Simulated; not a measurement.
## Phonon calculation, with input and output: CdAg (part 1 of 2)

System: CdAg (Pm-3m, 2 atoms in the cell).
Method: DFT, PBEsol, PAW with the program's default frozen-core files, scalar-relativistic; harmonic phonons by finite displacements, no spin polarisation.

The structure derives from an entry of the Crystallography Open Database. It belongs to a series of runs on one base structure; here: volume scaled by 0.985, PAW files. Figures and captions count atoms from 1; the log counts them from 0 in places.

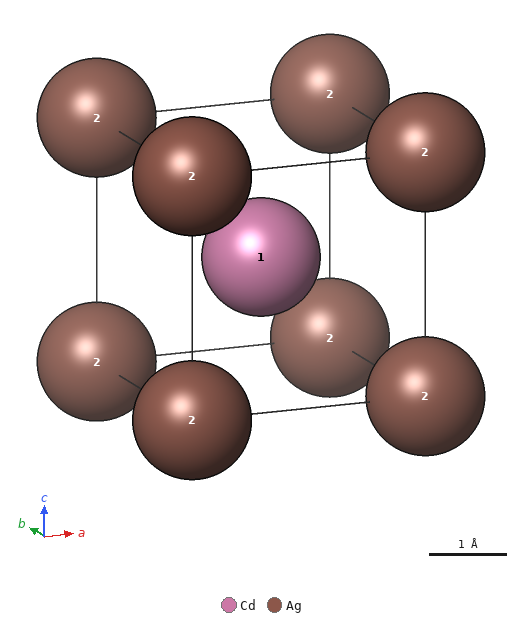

The input geometry (spheres-only view of the cell of the calculation, seen slightly off an axis; atoms are numbered from 1 in the order of the input). An atom can appear more than once, as a periodic image.

## Input
```yaml
crystal:
  lattice:
    - [3.29146457441, 0.0, 0.0]
    - [0.0, 3.29146457441, 0.0]
    - [0.0, 0.0, 3.29146457441]
  atoms:
    - { symbol: Cd, position: [0.5, 0.5, 0.5] }
    - { symbol: Ag, position: [0.0, 0.0, 0.0] }
kpoints:
  mp_grid: { grid: [10, 10, 10] }
scf:
  occupations: { method: fermi_dirac, width: 0.05 }
hamiltonian:
  xc: pbesol
  pseudopotentials: { kind: paw }
phonons:
  qmesh: [2, 2, 2]
  qpath:
    path:
      - [0.0, 0.0, 0.0]
      - [0.0, 0.5, 0.0]
      - [0.5, 0.5, 0.0]
      - [0.0, 0.0, 0.0]
      - [0.5, 0.5, 0.5]
      - [0.0, 0.5, 0.0]
      - [0.5, 0.5, 0.5]
      - [0.5, 0.5, 0.0]
    npoints: 6
  temperatures: { t_min: 0, t_max: 1000, t_step: 100 }
```

Launch command:
```bash
dft run input.yaml --threads 1 --pin off --max-ram 3072MiB --backend cpu --events-out ev --progress --plain --runs-dir out
```

## The program's output
```
Engine: dft, aarch64-unknown-linux-gnu
Pseudopotentials: kind: paw
Pseudopotential: Cd, paw, valence charge 20, recommended cutoff 420 eV (normal), Cd.paw
Pseudopotential: Ag, paw, valence charge 19, recommended cutoff 420 eV (normal), Ag.paw
Functional definition: PBEsol
  exchange = pbesol_x
  correlation = pbesol_c
Crystal: 4 atoms, lattice volume = 71.318 Å³
Basis set: ecut = 420 eV, 1419 PW (Γ), FFT grids on a1, a2, a2+a3, exchange–correlation on 48×64×64 points (8 copies of the dense FFT grid, shifted against one another)
Bands: 44, of which v1, the nominal top of the filled ones, is band 39 counted from 1 (38 counted from 0)
Symmetry: 32 space group operations
k-points: 72 of 500
Non-local potential: Cd, projectors of the file, l = 0: 3, l = 1: 2, l = 2: 2, l = 3: 1
Non-local potential: Ag, projectors of the file, l = 0: 3, l = 1: 2, l = 2: 2, l = 3: 1
PAW form: soft (Blöchl's): semilocal exchange-correlation on the pseudo side does not see the compensation charge
PAW frozen core: Cd, regenerated for the run's functional, and the local potential with it (the file was generated under x = pbe(κ = 0.804, μ = 0.2195149727645171), c = pbe(β = 0.06672455060314922))
PAW frozen core: Ag, regenerated for the run's functional, and the local potential with it (the file was generated under x = pbe(κ = 0.804, μ = 0.2195149727645171), c = pbe(β = 0.06672455060314922))
PAW one-centre angular grid: Cd, 590 points (default); XC on 64 Gauss nodes
PAW one-centre angular grid: Ag, 590 points (default); XC on 64 Gauss nodes
Initial density: handed on by an earlier stage of this run
Initial wavefunctions: those handed on with the density
Functional: x = pbesol(κ = 0.804, μ = 0.12345679012345678), c = pbesol(β = 0.046)
SCF iter   1: F=—  HF=-31412.924884 eV  |F-HF|=—  |Δ(HF+E_count)|=         —  Δρ=2.63e-7  dr2=3.94e-11  ethr=1.00e-12  ⟨swp⟩=4.9  Hψ=9327  notcnv=0
preconditioner: auto → Kerker (q_TF=auto, 2.769 Å⁻¹)  [metal: Δε(μ)=0.093 eV  Ē_g=10.636 eV  σ=0.050 eV  W_gap=0.42  n_scr=30 (ndim 8)  ℏωp=29.8 eV  f_vac=0.000  D(μ)=1.32/eV (n_scr^D=4)]
SCF iter   2: F=-31412.924884 eV  HF=-31412.924884 eV  |F-HF|=0.00e0  |Δ(HF+E_count)|=  3.64e-12  Δρ=1.72e-7  dr2=1.71e-11  ethr=1.00e-12  ⟨swp⟩=3.0  Hψ=7982  notcnv=0
SCF 1 converged in 2 iterations: F = -31412.924884 eV  dr2 = 1.71e-11
  greatest PAW one-centre occupation: 1.001 electrons in one spin orbital (limit 2), on the Ag atom at site 3 (counted from 0), in its partial waves of l = 0
phonons: the bands overlap, so this run is a metal and interpolates without the dipole-dipole term. If the crystal is really an insulator or semiconductor, its LO-TO splitting is missing
Symmetry: 2 space group operations
k-points: 156 of 500 (time reversal used)
iter 1 solved again at ethr=1.88e-7 eV; its pass at ethr=3.10e-3 eV (dr2=1.46e-4 eV) is discarded
SCF iter   1: F=—  HF=-31412.924842 eV  |F-HF|=—  |Δ(HF+E_count)|=         —  Δρ=1.27e-4  dr2=1.11e-5  ethr=1.88e-7  ⟨swp⟩=2.1  Hψ=26201  notcnv=0  defer=64
preconditioner: auto → Kerker (q_TF=auto, 2.769 Å⁻¹)  [metal: Δε(μ)=0.092 eV  Ē_g=10.636 eV  σ=0.050 eV  W_gap=0.42  n_scr=30 (ndim 8)  ℏωp=29.8 eV  f_vac=0.000  D(μ)=1.32/eV (n_scr^D=4)]
SCF iter   2: F=—  HF=-31412.924866 eV  |F-HF|=—  |Δ(HF+E_count)|=   2.44e-5  Δρ=7.30e-5  dr2=3.57e-6  ethr=1.42e-8  ⟨swp⟩=2.0  Hψ=7692  notcnv=0  defer=64
SCF iter   3: F=—  HF=-31412.924870 eV  |F-HF|=—  |Δ(HF+E_count)|=   3.63e-6  Δρ=1.30e-5  dr2=5.63e-8  ethr=4.57e-9  ⟨swp⟩=2.0  Hψ=8961  notcnv=0  defer=64
SCF iter   4: F=—  HF=-31412.924870 eV  |F-HF|=—  |Δ(HF+E_count)|=   1.10e-9  Δρ=2.33e-6  dr2=4.14e-9  ethr=7.22e-11  ⟨swp⟩=2.1  Hψ=11274  notcnv=0  defer=64
SCF iter   5: F=—  HF=-31412.924870 eV  |F-HF|=—  |Δ(HF+E_count)|=  6.48e-10  Δρ=7.47e-7  dr2=4.41e-10  ethr=5.30e-12  ⟨swp⟩=2.1  Hψ=10354  notcnv=0  defer=64
SCF iter   6: F=—  HF=-31412.924870 eV  |F-HF|=—  |Δ(HF+E_count)|=  6.91e-11  Δρ=3.06e-7  dr2=8.54e-11  ethr=1.00e-12  ⟨swp⟩=2.2  Hψ=10993  notcnv=0  defer=64
SCF iter   7: F=—  HF=-31412.924870 eV  |F-HF|=—  |Δ(HF+E_count)|=  3.27e-11  Δρ=8.80e-8  dr2=9.33e-12  ethr=1.00e-12  ⟨swp⟩=1.0  Hψ=6799  notcnv=0  defer=64
SCF iter   8: F=-31412.924870 eV  HF=-31412.924870 eV  |F-HF|=3.64e-12  |Δ(HF+E_count)|=  3.64e-12  Δρ=3.23e-8  dr2=6.35e-13  ethr=1.00e-12  ⟨swp⟩=4.8  Hψ=24069  notcnv=0
SCF 2 converged in 8 iterations: F = -31412.924870 eV  dr2 = 6.35e-13
iter 1 solved again at ethr=8.71e-8 eV; its pass at ethr=3.10e-3 eV (dr2=6.79e-5 eV) is discarded
SCF iter   1: F=—  HF=-31412.924852 eV  |F-HF|=—  |Δ(HF+E_count)|=         —  Δρ=6.85e-5  dr2=2.21e-6  ethr=8.71e-8  ⟨swp⟩=2.1  Hψ=27178  notcnv=0  defer=64
preconditioner: auto → Kerker (q_TF=auto, 2.769 Å⁻¹)  [metal: Δε(μ)=0.092 eV  Ē_g=10.636 eV  σ=0.050 eV  W_gap=0.41  n_scr=30 (ndim 8)  ℏωp=29.8 eV  f_vac=0.000  D(μ)=1.32/eV (n_scr^D=4)]
SCF iter   2: F=—  HF=-31412.924868 eV  |F-HF|=—  |Δ(HF+E_count)|=   1.64e-5  Δρ=3.89e-5  dr2=8.27e-7  ethr=2.83e-9  ⟨swp⟩=2.1  Hψ=9871  notcnv=0  defer=64
SCF iter   3: F=—  HF=-31412.924868 eV  |F-HF|=—  |Δ(HF+E_count)|=   1.43e-7  Δρ=5.84e-6  dr2=2.99e-8  ethr=1.06e-9  ⟨swp⟩=2.0  Hψ=8760  notcnv=0  defer=64
SCF iter   4: F=—  HF=-31412.924868 eV  |F-HF|=—  |Δ(HF+E_count)|=   3.21e-9  Δρ=1.69e-6  dr2=2.08e-9  ethr=3.84e-11  ⟨swp⟩=2.2  Hψ=9942  notcnv=0  defer=64
SCF iter   5: F=—  HF=-31412.924868 eV  |F-HF|=—  |Δ(HF+E_count)|=  4.62e-10  Δρ=7.02e-7  dr2=3.93e-10  ethr=2.67e-12  ⟨swp⟩=2.0  Hψ=12139  notcnv=0  defer=64
SCF iter   6: F=—  HF=-31412.924868 eV  |F-HF|=—  |Δ(HF+E_count)|=  8.00e-11  Δρ=2.48e-7  dr2=7.33e-11  ethr=1.00e-12  ⟨swp⟩=2.0  Hψ=8475  notcnv=0  defer=64
SCF iter   7: F=-31412.924868 eV  HF=-31412.924868 eV  |F-HF|=1.09e-11  |Δ(HF+E_count)|=  2.18e-11  Δρ=7.35e-8  dr2=3.22e-12  ethr=1.00e-12  ⟨swp⟩=4.1  Hψ=29229  notcnv=0
SCF 3 converged in 7 iterations: F = -31412.924868 eV  dr2 = 3.22e-12
Basis set: ecut = 420 eV, 1447 PW (Γ), exchange–correlation on 48×48×90 points (8 copies of the dense FFT grid, shifted against one another)
k-points: 63 of 500
SCF iter   1: F=—  HF=-31412.924884 eV  |F-HF|=—  |Δ(HF+E_count)|=         —  Δρ=2.64e-7  dr2=4.04e-11  ethr=1.00e-12  ⟨swp⟩=5.1  Hψ=8143  notcnv=0
preconditioner: auto → Kerker (q_TF=auto, 2.769 Å⁻¹)  [metal: Δε(μ)=0.093 eV  Ē_g=10.738 eV  σ=0.050 eV  W_gap=0.42  n_scr=28 (ndim 8)  ℏωp=29.8 eV  f_vac=0.000  D(μ)=1.32/eV (n_scr^D=2)]
SCF iter   2: F=-31412.924884 eV  HF=-31412.924884 eV  |F-HF|=0.00e0  |Δ(HF+E_count)|=  3.64e-12  Δρ=1.72e-7  dr2=1.73e-11  ethr=1.00e-12  ⟨swp⟩=3.0  Hψ=7422  notcnv=0
SCF 4 converged in 2 iterations: F = -31412.924884 eV  dr2 = 1.73e-11
k-points: 141 of 500 (time reversal used)
iter 1 solved again at ethr=1.92e-7 eV; its pass at ethr=3.10e-3 eV (dr2=1.50e-4 eV) is discarded
SCF iter   1: F=—  HF=-31412.924845 eV  |F-HF|=—  |Δ(HF+E_count)|=         —  Δρ=1.28e-4  dr2=1.16e-5  ethr=1.92e-7  ⟨swp⟩=2.0  Hψ=23676  notcnv=0  defer=62
SCF iter   2: F=—  HF=-31412.924858 eV  |F-HF|=—  |Δ(HF+E_count)|=   1.25e-5  Δρ=7.34e-5  dr2=3.77e-6  ethr=1.49e-8  ⟨swp⟩=1.9  Hψ=6660  notcnv=0  defer=62
SCF iter   3: F=—  HF=-31412.924870 eV  |F-HF|=—  |Δ(HF+E_count)|=   1.28e-5  Δρ=1.27e-5  dr2=5.39e-8  ethr=4.83e-9  ⟨swp⟩=2.0  Hψ=8013  notcnv=0  defer=62
SCF iter   4: F=—  HF=-31412.924870 eV  |F-HF|=—  |Δ(HF+E_count)|=  7.09e-10  Δρ=3.18e-6  dr2=5.67e-9  ethr=6.91e-11  ⟨swp⟩=2.2  Hψ=10232  notcnv=0  defer=62
SCF iter   5: F=—  HF=-31412.924870 eV  |F-HF|=—  |Δ(HF+E_count)|=   1.39e-9  Δρ=1.04e-6  dr2=7.33e-10  ethr=7.27e-12  ⟨swp⟩=2.0  Hψ=10159  notcnv=0  defer=62
SCF iter   6: F=—  HF=-31412.924870 eV  |F-HF|=—  |Δ(HF+E_count)|=  2.55e-11  Δρ=2.83e-7  dr2=5.75e-11  ethr=1.00e-12  ⟨swp⟩=2.3  Hψ=9516  notcnv=0  defer=62
SCF iter   7: F=-31412.924870 eV  HF=-31412.924870 eV  |F-HF|=3.64e-12  |Δ(HF+E_count)|=  1.09e-11  Δρ=8.90e-8  dr2=5.49e-12  ethr=1.00e-12  ⟨swp⟩=5.0  Hψ=25037  notcnv=0
SCF 5 converged in 7 iterations: F = -31412.924870 eV  dr2 = 5.49e-12
  greatest PAW one-centre occupation: 1.001 electrons in one spin orbital (limit 2), on the Ag atom at site 1 (counted from 0), in its partial waves of l = 0
Symmetry: 8 space group operations
k-points: 63 of 500 (time reversal used)
iter 1 solved again at ethr=9.86e-8 eV; its pass at ethr=3.10e-3 eV (dr2=7.69e-5 eV) is discarded
SCF iter   1: F=—  HF=-31412.924826 eV  |F-HF|=—  |Δ(HF+E_count)|=         —  Δρ=7.16e-5  dr2=1.94e-6  ethr=9.86e-8  ⟨swp⟩=2.0  Hψ=10869  notcnv=0  defer=26
SCF iter   2: F=—  HF=-31412.924866 eV  |F-HF|=—  |Δ(HF+E_count)|=   4.04e-5  Δρ=3.84e-5  dr2=6.59e-7  ethr=2.49e-9  ⟨swp⟩=2.3  Hψ=4224  notcnv=0  defer=26
SCF iter   3: F=—  HF=-31412.924866 eV  |F-HF|=—  |Δ(HF+E_count)|=   6.79e-8  Δρ=9.84e-6  dr2=9.49e-8  ethr=8.45e-10  ⟨swp⟩=2.3  Hψ=3791  notcnv=0  defer=26
SCF iter   4: F=—  HF=-31412.924866 eV  |F-HF|=—  |Δ(HF+E_count)|=   1.38e-8  Δρ=3.25e-6  dr2=2.37e-8  ethr=1.22e-10  ⟨swp⟩=2.0  Hψ=3457  notcnv=0  defer=26
SCF iter   5: F=—  HF=-31412.924866 eV  |F-HF|=—  |Δ(HF+E_count)|=   4.46e-9  Δρ=1.17e-6  dr2=2.57e-9  ethr=3.04e-11  ⟨swp⟩=1.9  Hψ=2932  notcnv=0  defer=26
SCF iter   6: F=—  HF=-31412.924866 eV  |F-HF|=—  |Δ(HF+E_count)|=  5.28e-10  Δρ=3.89e-7  dr2=3.66e-10  ethr=3.30e-12  ⟨swp⟩=2.1  Hψ=3923  notcnv=0  defer=26
SCF iter   7: F=—  HF=-31412.924866 eV  |F-HF|=—  |Δ(HF+E_count)|=  6.91e-11  Δρ=1.09e-7  dr2=9.17e-12  ethr=1.00e-12  ⟨swp⟩=1.8  Hψ=2826  notcnv=0  defer=26
SCF iter   8: F=-31412.924866 eV  HF=-31412.924866 eV  |F-HF|=1.82e-11  |Δ(HF+E_count)|=  3.64e-12  Δρ=4.63e-8  dr2=1.15e-12  ethr=1.00e-12  ⟨swp⟩=4.8  Hψ=9661  notcnv=0
SCF 6 converged in 8 iterations: F = -31412.924866 eV  dr2 = 1.15e-12
iter 1 solved again at ethr=1.00e-12 eV; its pass at ethr=3.10e-3 eV (dr2=6.96e-10 eV) is discarded
SCF iter   1: F=—  HF=-31412.924838 eV  |F-HF|=—  |Δ(HF+E_count)|=         —  Δρ=1.10e-6  dr2=2.43e-10  ethr=1.00e-12  ⟨swp⟩=2.6  Hψ=11351  notcnv=0  defer=26
SCF iter   2: F=—  HF=-31412.924866 eV  |F-HF|=—  |Δ(HF+E_count)|=   2.85e-5  Δρ=5.88e-7  dr2=7.71e-11  ethr=1.00e-12  ⟨swp⟩=2.0  Hψ=5215  notcnv=0  defer=26
SCF iter   3: F=—  HF=-31412.924866 eV  |F-HF|=—  |Δ(HF+E_count)|=    0.00e0  Δρ=2.27e-7  dr2=2.00e-11  ethr=1.00e-12  ⟨swp⟩=1.0  Hψ=2744  notcnv=0  defer=26
SCF iter   4: F=-31412.924866 eV  HF=-31412.924866 eV  |F-HF|=7.28e-12  |Δ(HF+E_count)|=  7.28e-12  Δρ=5.35e-8  dr2=2.41e-12  ethr=1.00e-12  ⟨swp⟩=4.7  Hψ=9609  notcnv=0
SCF 7 converged in 4 iterations: F = -31412.924866 eV  dr2 = 2.41e-12
Symmetry: 4 space group operations
k-points: 93 of 500 (time reversal used)
iter 1 solved again at ethr=8.49e-8 eV; its pass at ethr=3.10e-3 eV (dr2=6.62e-5 eV) is discarded
```

The PBEsol phonon run behind this needed 3.7 min (wall time) on one thread of Arm Neoverse V2, with a peak memory of 0.62 GiB. The host was shared with other jobs. The program was a development build.
